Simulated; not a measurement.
# SiNH (singlet): wave-function methods side by side at distance Si1–N2 = 4.223 Å, 6-31G

Aim: climb from Hartree-Fock through coupled cluster and multireference methods for SiNH (singlet) at one geometry and basis, and see what each rung misses.

The runs use an electronic-structure code, Gaussian basis; 6-31G, core rule «outside noble gas», up to 6 orbitals frozen.

To be run: UHF; CCSD(T) on RHF; CCSD(T) on UHF; BCCD(T) on RHF; CISD; CCSDT(Q) on RHF; CCSDT(Q) on UHF; CISDTQ; CCSDTQ on RHF; CASSCF and MRCISD+Q, 2 electrons in 2 orbitals; CASSCF and NEVPT2, 2 electrons in 2 orbitals; CASSCF and MRCISD+Q, 10 electrons in 9 orbitals; CASSCF and NEVPT4(SD), 10 electrons in 9 orbitals; CASSCF and NEVPT2, 10 electrons in 9 orbitals; Full CI.

29 further runs of the same task are left out: 5 for a known fault of the program, 19 that didn't finish, 5 set aside as unsound or not needed.

## Step 1: The system

The geometry derives from a PBE0/def2-TZVP stationary point (not a proven minimum). One bond is set to the value named and the two fragments are kept rigid.

3 atoms, charge 0, spin multiplicity 1.

Atoms are counted from 1 here; the program's logs count them from 0.

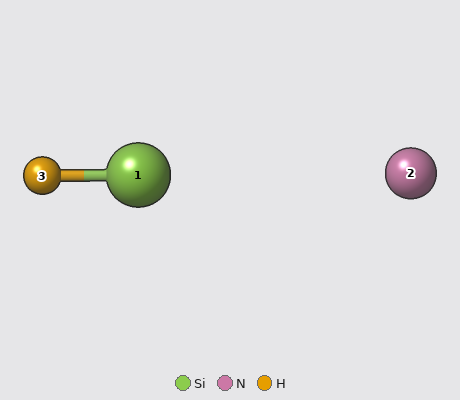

The structure; silicon green, nitrogen pink, hydrogen amber; atoms are numbered from 1 in the order of the file.

As a file:

```mol
HNSi
  3D, bonds by distance, orders not assigned

  3  1  0  0  0  0  0  0  0  0999 V2000
    0.0000    0.0000    0.9119 Si  0  0
    0.0000    0.0000   -3.3111 N   0  0
    0.0000    0.0000    2.3991 H   0  0
  1  3  8  0
M  END
```

In the tables R marks a restricted determinant and U an unrestricted one; 'pair' is the active space of 2 electrons in 2 orbitals; 'valence' is the active space of 10 electrons in 9 orbitals; energies count from the table's Hartree-Fock row.

## Step 2: UHF

in.yaml reads:

```yaml
crystal:
  periodic: [false, false, false]
  atoms:
    - {symbol: Si, position_ang: [0.000000, 0.000000, 0.911949]}
    - {symbol: N, position_ang: [0.000000, 0.000000, -3.311051]}
    - {symbol: H, position_ang: [0.000000, 0.000000, 2.399101]}
basis:
  gaussian: {orbitals: 6-31G}
magnetization: {spin_polarized: true, initial_magnetization: 0}
hamiltonian: {xc: hf}
output: {orbitals: {seedname: orbitals}}
```

Launch:

```sh
$ dft run in.yaml --threads 1 --pin off --events-out ev --progress --plain --max-ram 2393MiB
```

Output:

```text
Functional definition: HF
  name "HF"
  cite "Fock, Z. Phys. 61, 126 (1930) doi:10.1007/BF01340294"
  parent pbe
  exchange = exact_x
  correlation = 0
304 factors; integrals over basis functions are off by at most 2.3e-4 eV
mean field evaluation 1: about -9341.5276 eV, gradient 2.0e1 eV
mean field evaluation 2: about -9341.5343 eV, gradient 2.0e1 eV
mean field evaluation 4: about -9342.7434 eV, gradient 1.7e1 eV
mean field evaluation 8: about -9345.4967 eV, gradient 6.1e-1 eV
mean field evaluation 16: about -9345.5024 eV, gradient 3.6e-3 eV
mean field evaluation 32: about -9350.6201 eV, gradient 3.3e0 eV
mean field evaluation 64: about -9352.6306 eV, gradient 6.5e-2 eV
mean field evaluation 96: about -9353.8850 eV, gradient 2.8e-6 eV
mean field evaluation 128: about -9349.3339 eV, gradient 1.0e1 eV
mean field evaluation 160: about -9350.7475 eV, gradient 5.9e-1 eV
mean field evaluation 192: about -9352.5253 eV, gradient 2.0e0 eV
mean field -9353.88495071 eV, -343.7489316476 hartree, gradient 2.8e-6 eV, S^2 3.004112; 6 other end points of the search recorded, 0 dependent functions left out
reference -9353.88495071 eV, -343.7489316476 hartree; 11, 11 occupied and 13, 13 virtual orbitals, 304 factors
Total energy: -9353.88495071 eV, -343.7489316476 hartree
```

Run time: 0.54 s. Hardware: 1 thread of Arm Neoverse V1, shared host.

From the report: ⟨S²⟩ of the determinant 3.004 (pure singlet: 0.00). The determinant is far from a pure spin state, so its energy mixes those of several spin states (harmless only where they are near-degenerate, as at dissociation).

The unrestricted solution breaks the spin symmetry, so the restricted determinant is unstable here.

## Step 3: CCSD(T) on RHF

in.yaml: that of step 2 with these lines changed.

```diff
@@ -8,4 +8,3 @@
   gaussian: {orbitals: 6-31G}
-magnetization: {spin_polarized: true, initial_magnetization: 0}
-hamiltonian: {xc: hf}
-output: {orbitals: {seedname: orbitals}}
+magnetization: {spin_polarized: false}
+correlation: {method: ccsd_t, electrons: outside_noble_gas}
```

Same command.

Output, cut to the lines that bear on the results:

```text
Functional definition: HF
  name "HF"
  cite "Fock, Z. Phys. 61, 126 (1930) doi:10.1007/BF01340294"
  parent pbe
[...]
304 factors; integrals over basis functions are off by at most 2.3e-4 eV
[...]
mean field -9346.02341905 eV, -343.4600256880 hartree, gradient 2.2e-6 eV, S^2 0.000000; 29 other end points of the search recorded, 0 dependent functions left out; unrestricted orbitals would lower it
[...]
determinant -9346.02341905 eV, -343.4600256880 hartree, with singles and doubles -9352.07471033 eV, -343.6824065408 hartree
determinant -9346.01718614 eV, -343.4597966328 hartree, with singles and doubles -9352.06275779 eV, -343.6819672928 hartree
determinant -9346.01016518 eV, -343.4595386171 hartree, with singles and doubles -9352.09473263 eV, -343.6831423465 hartree
determinant -9345.97586927 eV, -343.4582782657 hartree, with singles and doubles -9352.12873127 eV, -343.6843917737 hartree
determinant -9345.76639623 eV, -343.4505802734 hartree, with singles and doubles -9351.88324195 eV, -343.6753702074 hartree
[...]
determinant -9345.71234891 eV, -343.4485940712 hartree, with singles and doubles -9353.45084308 eV, -343.7329784866 hartree
determinant -9345.50242763 eV, -343.4408796064 hartree, with singles and doubles -9350.62758949 eV, -343.6292258308 hartree
unrestricted determinant -9353.88495071 eV, -343.7489316476 hartree, S^2 3.0041
6 core orbitals not correlated: weight in the atoms' cores, before any rotation towards them, 1.000 or more for the frozen orbitals, at most 0.000 for the correlated occupied ones
reference -9345.97586927 eV, -343.4582782657 hartree; 5, 5 occupied and 13, 13 virtual orbitals, 304 factors
second order -6.02851217 eV of doubles, -0.00000000 eV of singles
cycle   1  -4.31627932 eV  change    -1.3e0 eV  update   1.5e-1
[...]
cycle  32  -7.47008275 eV  change    8.7e-6 eV  update   3.0e-6
perturbative correction -1.01576961 eV, -0.0373288448 hartree
WARN: these amplitudes may be one of several solutions (largest doubles amplitude 1.00, level shift 9.82 eV)
WARN: in the space of 8 natural orbitals, full CI finds another state of this spin 1.121 eV below this run's state, or below the method's energy where it doesn't find this run's state
Total energy: -9354.46172163 eV, -343.7701275881 hartree
```

It took 3.2 s on 1 thread of Arm Neoverse V1, shared host.

From the report: correlation -8.4859 eV; T1 0.102; largest double amplitude 1.00. The report flags that the cluster equations may have other roots.

## Step 4: CCSD(T) on UHF

in.yaml: that of step 3 with these lines changed.

```diff
@@ -8,3 +8,3 @@
   gaussian: {orbitals: 6-31G}
-magnetization: {spin_polarized: false}
+magnetization: {spin_polarized: true, initial_magnetization: 0}
 correlation: {method: ccsd_t, electrons: outside_noble_gas}
```

The command is unchanged.

Output, cut to the lines that bear on the results:

```text
Functional definition: HF
  name "HF"
  cite "Fock, Z. Phys. 61, 126 (1930) doi:10.1007/BF01340294"
  parent pbe
[...]
304 factors; integrals over basis functions are off by at most 2.3e-4 eV
[...]
mean field -9353.88495071 eV, -343.7489316476 hartree, gradient 2.8e-6 eV, S^2 3.004112; 24 other end points of the search recorded, 0 dependent functions left out
determinant -9353.88495071 eV, -343.7489316476 hartree, with singles and doubles -9355.66382937 eV, -343.8143042327 hartree
determinant -9352.63171526 eV, -343.7028760943 hartree, with singles and doubles -9355.72567819 eV, -343.8165771348 hartree
determinant -9352.62710076 eV, -343.7027065146 hartree, with singles and doubles -9355.85464080 eV, -343.8213164234 hartree
determinant -9352.62628273 eV, -343.7026764525 hartree, with singles and doubles -9355.89161099 eV, -343.8226750527 hartree
[...]
determinant -9350.72907289 eV, -343.6329552770 hartree, with singles and doubles -9353.71602201 eV, -343.7427236325 hartree
determinant -9350.72455198 eV, -343.6327891364 hartree, with singles and doubles -9353.71395249 eV, -343.7426475790 hartree
determinant -9345.97586927 eV, -343.4582782657 hartree, with singles and doubles -9353.44596664 eV, -343.7327992806 hartree
determinant -9345.50242763 eV, -343.4408796064 hartree, with singles and doubles -9350.62755466 eV, -343.6292245508 hartree
6 core orbitals not correlated: weight in the atoms' cores, before any rotation towards them, 1.000 or more for the frozen orbitals, at most 0.000 for the correlated occupied ones
reference -9353.88495071 eV, -343.7489316476 hartree; 5, 5 occupied and 13, 13 virtual orbitals, 304 factors
second order -1.28950893 eV of doubles, -0.00000000 eV of singles
cycle   1  -1.77894465 eV  change   -1.0e-6 eV  update   3.6e-6
perturbative correction -0.00996052 eV, -0.0003660422 hartree
Total energy: -9355.67385587 eV, -343.8146726998 hartree
```

Wall time 7.5 s (1 thread of Arm Neoverse V1, shared host).

From the report: ⟨S²⟩ of the determinant 3.004 (pure singlet: 0.00); correlation -1.7889 eV; T1 0.008; largest double amplitude 0.06. The determinant is far from a pure spin state, so its energy mixes those of several spin states (harmless only where they are near-degenerate, as at dissociation).

## Step 5: BCCD(T) on RHF

in.yaml: that of step 4 with these lines changed.

```diff
@@ -8,3 +8,3 @@
   gaussian: {orbitals: 6-31G}
-magnetization: {spin_polarized: true, initial_magnetization: 0}
-correlation: {method: ccsd_t, electrons: outside_noble_gas}
+magnetization: {spin_polarized: false}
+correlation: {method: bccd_t, electrons: outside_noble_gas}
```

Same command.

Output, cut to the lines that bear on the results:

```text
Functional definition: HF
  name "HF"
  cite "Fock, Z. Phys. 61, 126 (1930) doi:10.1007/BF01340294"
  parent pbe
[...]
304 factors; integrals over basis functions are off by at most 2.3e-4 eV
[...]
mean field -9346.02341905 eV, -343.4600256880 hartree, gradient 2.2e-6 eV, S^2 0.000000; 29 other end points of the search recorded, 0 dependent functions left out; unrestricted orbitals would lower it
[...]
determinant -9346.02341905 eV, -343.4600256880 hartree, with singles and doubles -9352.07471033 eV, -343.6824065408 hartree
determinant -9346.01718614 eV, -343.4597966328 hartree, with singles and doubles -9352.06275779 eV, -343.6819672928 hartree
determinant -9346.01016518 eV, -343.4595386171 hartree, with singles and doubles -9352.09473263 eV, -343.6831423465 hartree
determinant -9345.97586927 eV, -343.4582782657 hartree, with singles and doubles -9352.12873127 eV, -343.6843917737 hartree
determinant -9345.76639623 eV, -343.4505802734 hartree, with singles and doubles -9351.88324195 eV, -343.6753702074 hartree
[...]
determinant -9345.71234891 eV, -343.4485940712 hartree, with singles and doubles -9353.45084308 eV, -343.7329784866 hartree
determinant -9345.50242763 eV, -343.4408796064 hartree, with singles and doubles -9350.62758949 eV, -343.6292258308 hartree
unrestricted determinant -9353.88495071 eV, -343.7489316476 hartree, S^2 3.0041
6 core orbitals not correlated: weight in the atoms' cores, before any rotation towards them, 1.000 or more for the frozen orbitals, at most 0.000 for the correlated occupied ones
reference -9345.97586927 eV, -343.4582782657 hartree; 5, 5 occupied and 13, 13 virtual orbitals, 304 factors
second order -6.02851217 eV of doubles, -0.00000000 eV of singles
cycle   1  -7.30592964 eV  change    1.6e-1 eV  update   3.0e-1
[...]
cycle  23  -7.47931913 eV  change    4.8e-6 eV  update   6.8e-7
perturbative correction -0.66284109 eV, -0.0243589607 hartree
WARN: these amplitudes may be one of several solutions (largest doubles amplitude 0.91, level shift 9.82 eV)
WARN: in the space of 8 natural orbitals, full CI finds another state of this spin 1.163 eV below this run's state, or below the method's energy where it doesn't find this run's state
Total energy: -9354.11802949 eV, -343.7574971347 hartree
```

It took 3.3 s on 1 thread of Arm Neoverse V1, shared host.

From the report: correlation -8.1422 eV; largest double amplitude 0.91. The report flags that the cluster equations may have other roots.

## Step 6: CISD

in.yaml: that of step 5 with these lines changed.

```diff
@@ -8,3 +8,2 @@
   gaussian: {orbitals: 6-31G}
-magnetization: {spin_polarized: false}
-correlation: {method: bccd_t, electrons: outside_noble_gas}
+correlation: {active_space: {ras: {orbitals: [5, 0, 13], electrons: 10, max_holes: 2, max_particles: 2}, fixed_orbitals: true}}
```

The command is unchanged.

Output, cut to the lines that bear on the results:

```text
Functional definition: HF
  name "HF"
  cite "Fock, Z. Phys. 61, 126 (1930) doi:10.1007/BF01340294"
  parent pbe
[...]
304 factors; integrals over basis functions are off by at most 2.3e-4 eV
[...]
mean field -9346.02341905 eV, -343.4600256880 hartree, gradient 2.2e-6 eV, S^2 0.000000; 29 other end points of the search recorded, 0 dependent functions left out
reference -9346.02341905 eV, -343.4600256880 hartree; 11, 11 occupied and 13, 13 virtual orbitals, 304 factors
state -9351.98050688 eV, -343.6789446280 hartree
Total energy: -9351.98050688 eV, -343.6789446280 hartree
```

Run time: 1.2 s. Hardware: 1 thread of Arm Neoverse V1, shared host.

From the report: 3,356 determinants.

## Step 7: CCSDT(Q) on RHF

in.yaml: that of step 6 with these lines changed.

```diff
@@ -8,2 +8,3 @@
   gaussian: {orbitals: 6-31G}
-correlation: {active_space: {ras: {orbitals: [5, 0, 13], electrons: 10, max_holes: 2, max_particles: 2}, fixed_orbitals: true}}
+magnetization: {spin_polarized: false}
+correlation: {method: ccsdt_q, electrons: outside_noble_gas}
```

Launched as before.

Output, cut to the lines that bear on the results:

```text
Functional definition: HF
  name "HF"
  cite "Fock, Z. Phys. 61, 126 (1930) doi:10.1007/BF01340294"
  parent pbe
[...]
490 factors; integrals over basis functions are off by at most 3.8e-8 eV
[...]
mean field -9346.02345013 eV, -343.4600268301 hartree, gradient 1.5e-6 eV, S^2 0.000000; 29 other end points of the search recorded, 0 dependent functions left out; unrestricted orbitals would lower it
[...]
determinant -9346.02345013 eV, -343.4600268301 hartree, with singles and doubles -9352.07476351 eV, -343.6824084949 hartree
determinant -9346.01722403 eV, -343.4597980250 hartree, with singles and doubles -9352.06282024 eV, -343.6819695879 hartree
determinant -9346.01018712 eV, -343.4595394236 hartree, with singles and doubles -9352.09477517 eV, -343.6831439099 hartree
determinant -9345.97589126 eV, -343.4582790740 hartree, with singles and doubles -9352.12877685 eV, -343.6843934486 hartree
determinant -9345.76644048 eV, -343.4505818995 hartree, with singles and doubles -9351.88331657 eV, -343.6753729496 hartree
[...]
determinant -9345.71237931 eV, -343.4485951882 hartree, with singles and doubles -9353.45091415 eV, -343.7329810984 hartree
determinant -9345.50244655 eV, -343.4408803015 hartree, with singles and doubles -9350.62762761 eV, -343.6292272316 hartree
unrestricted determinant -9353.88499014 eV, -343.7489330967 hartree, S^2 3.0041
6 core orbitals not correlated: weight in the atoms' cores, before any rotation towards them, 1.000 or more for the frozen orbitals, at most 0.000 for the correlated occupied ones
reference -9345.97589126 eV, -343.4582790740 hartree; 5, 5 occupied and 13, 13 virtual orbitals, 490 factors
second order -6.02858081 eV of doubles, -0.00000000 eV of singles
cycle   1  -4.31630617 eV  change    -1.3e0 eV  update   1.6e-1
[...]
cycle 126  -7.96836834 eV  change    1.2e-7 eV  update   1.8e-7
perturbative correction 0.00360398 eV, 0.0001324437 hartree
WARN: these amplitudes may be one of several solutions (largest doubles amplitude 1.08, level shift 9.82 eV)
WARN: in the space of 8 natural orbitals, full CI finds another state of this spin 1.159 eV below this run's state, or below the method's energy where it doesn't find this run's state
Total energy: -9353.94065563 eV, -343.7509787656 hartree
```

Wall time 6.5 s (1 thread of Arm Neoverse V1, shared host).

From the report: correlation -7.9648 eV; T1 0.109; largest double amplitude 1.08. The report flags that the cluster equations may have other roots.

## Step 8: CCSDT(Q) on UHF

in.yaml: that of step 7 with these lines changed.

```diff
@@ -8,3 +8,3 @@
   gaussian: {orbitals: 6-31G}
-magnetization: {spin_polarized: false}
+magnetization: {spin_polarized: true, initial_magnetization: 0}
 correlation: {method: ccsdt_q, electrons: outside_noble_gas}
```

Launched as before.

Output, cut to the lines that bear on the results:

```text
Functional definition: HF
  name "HF"
  cite "Fock, Z. Phys. 61, 126 (1930) doi:10.1007/BF01340294"
  parent pbe
[...]
490 factors; integrals over basis functions are off by at most 3.8e-8 eV
[...]
mean field -9353.88499014 eV, -343.7489330967 hartree, gradient 3.8e-6 eV, S^2 3.004113; 21 other end points of the search recorded, 0 dependent functions left out
determinant -9353.88499014 eV, -343.7489330967 hartree, with singles and doubles -9355.66386237 eV, -343.8143054454 hartree
determinant -9352.63176540 eV, -343.7028779371 hartree, with singles and doubles -9355.72565018 eV, -343.8165761056 hartree
determinant -9352.62714595 eV, -343.7027081752 hartree, with singles and doubles -9355.85486907 eV, -343.8213248120 hartree
determinant -9352.62632521 eV, -343.7026780135 hartree, with singles and doubles -9355.89146200 eV, -343.8226695774 hartree
[...]
determinant -9350.72460922 eV, -343.6327912400 hartree, with singles and doubles -9353.71403414 eV, -343.7426505797 hartree
determinant -9345.97589126 eV, -343.4582790740 hartree, with singles and doubles -9353.44600732 eV, -343.7328007756 hartree
determinant -9345.50244655 eV, -343.4408803015 hartree, with singles and doubles -9350.62761832 eV, -343.6292268903 hartree
6 core orbitals not correlated: weight in the atoms' cores, before any rotation towards them, 1.000 or more for the frozen orbitals, at most 0.000 for the correlated occupied ones
reference -9353.88499014 eV, -343.7489330967 hartree; 5, 5 occupied and 13, 13 virtual orbitals, 490 factors
second order -1.28951341 eV of doubles, -0.00000000 eV of singles
cycle   1  -1.60749719 eV  change   -3.2e-1 eV  update   4.7e-2
[...]
cycle  47  -1.79281154 eV  change   -3.0e-8 eV  update   1.1e-6
perturbative correction -0.00044074 eV, -0.0000161970 hartree
Total energy: -9355.67824242 eV, -343.8148339026 hartree
```

Wall time 16 s (1 thread of Arm Neoverse V1, shared host).

From the report: ⟨S²⟩ of the determinant 3.004 (pure singlet: 0.00); correlation -1.7933 eV; T1 0.008; largest double amplitude 0.06. The determinant is far from a pure spin state, so its energy mixes those of several spin states (harmless only where they are near-degenerate, as at dissociation).

## Step 9: CISDTQ

in.yaml: that of step 8 with these lines changed.

```diff
@@ -8,3 +8,2 @@
   gaussian: {orbitals: 6-31G}
-magnetization: {spin_polarized: true, initial_magnetization: 0}
-correlation: {method: ccsdt_q, electrons: outside_noble_gas}
+correlation: {active_space: {ras: {orbitals: [5, 0, 13], electrons: 10, max_holes: 4, max_particles: 4}, fixed_orbitals: true}}
```

Launched as before.

Output, cut to the lines that bear on the results:

```text
Functional definition: HF
  name "HF"
  cite "Fock, Z. Phys. 61, 126 (1930) doi:10.1007/BF01340294"
  parent pbe
[...]
304 factors; integrals over basis functions are off by at most 2.3e-4 eV
[...]
mean field -9346.02341905 eV, -343.4600256880 hartree, gradient 2.2e-6 eV, S^2 0.000000; 29 other end points of the search recorded, 0 dependent functions left out
reference -9346.02341905 eV, -343.4600256880 hartree; 11, 11 occupied and 13, 13 virtual orbitals, 304 factors
state -9354.70001928 eV, -343.7788848651 hartree
Total energy: -9354.70001928 eV, -343.7788848651 hartree
```

Run time: 9.5 s. Hardware: 1 thread of Arm Neoverse V1, shared host.

From the report: 551,146 determinants.

## Step 10: CCSDTQ on RHF

in.yaml: that of step 9 with these lines changed.

```diff
@@ -8,2 +8,3 @@
   gaussian: {orbitals: 6-31G}
-correlation: {active_space: {ras: {orbitals: [5, 0, 13], electrons: 10, max_holes: 4, max_particles: 4}, fixed_orbitals: true}}
+magnetization: {spin_polarized: false}
+correlation: {method: ccsdtq, electrons: outside_noble_gas}
```

Launched as before.

Output, cut to the lines that bear on the results:

```text
Functional definition: HF
  name "HF"
  cite "Fock, Z. Phys. 61, 126 (1930) doi:10.1007/BF01340294"
  parent pbe
[...]
490 factors; integrals over basis functions are off by at most 3.8e-8 eV
[...]
mean field -9346.02345013 eV, -343.4600268301 hartree, gradient 1.5e-6 eV, S^2 0.000000; 29 other end points of the search recorded, 0 dependent functions left out; unrestricted orbitals would lower it
[...]
determinant -9346.02345013 eV, -343.4600268301 hartree, with singles and doubles -9352.07476351 eV, -343.6824084949 hartree
determinant -9346.01722403 eV, -343.4597980250 hartree, with singles and doubles -9352.06282024 eV, -343.6819695879 hartree
determinant -9346.01018712 eV, -343.4595394236 hartree, with singles and doubles -9352.09477517 eV, -343.6831439099 hartree
determinant -9345.97589126 eV, -343.4582790740 hartree, with singles and doubles -9352.12877685 eV, -343.6843934486 hartree
determinant -9345.76644048 eV, -343.4505818995 hartree, with singles and doubles -9351.88331657 eV, -343.6753729496 hartree
[...]
determinant -9345.71237931 eV, -343.4485951882 hartree, with singles and doubles -9353.45091415 eV, -343.7329810984 hartree
determinant -9345.50244655 eV, -343.4408803015 hartree, with singles and doubles -9350.62762761 eV, -343.6292272316 hartree
unrestricted determinant -9353.88499014 eV, -343.7489330967 hartree, S^2 3.0041
6 core orbitals not correlated: weight in the atoms' cores, before any rotation towards them, 1.000 or more for the frozen orbitals, at most 0.000 for the correlated occupied ones
reference -9345.97589126 eV, -343.4582790740 hartree; 5, 5 occupied and 13, 13 virtual orbitals, 490 factors
second order -6.02858081 eV of doubles, -0.00000000 eV of singles
cycle   1  -4.31630617 eV  change    -1.3e0 eV  update   1.6e-1
[...]
cycle 200  -7.97456192 eV  change   2.2e-10 eV  update   2.6e-7
WARN: these amplitudes may be one of several solutions (largest doubles amplitude 1.07, level shift 9.82 eV)
WARN: in the space of 8 natural orbitals, full CI finds another state of this spin 1.208 eV below this run's state, or below the method's energy where it doesn't find this run's state
Total energy: -9353.95045319 eV, -343.7513388193 hartree
```

Wall time 97 s (1 thread of Arm Neoverse V1, shared host).

From the report: correlation -7.9746 eV; T1 0.109; largest double amplitude 1.07. The report flags that the cluster equations may have other roots.

[end of part 1 of 2]
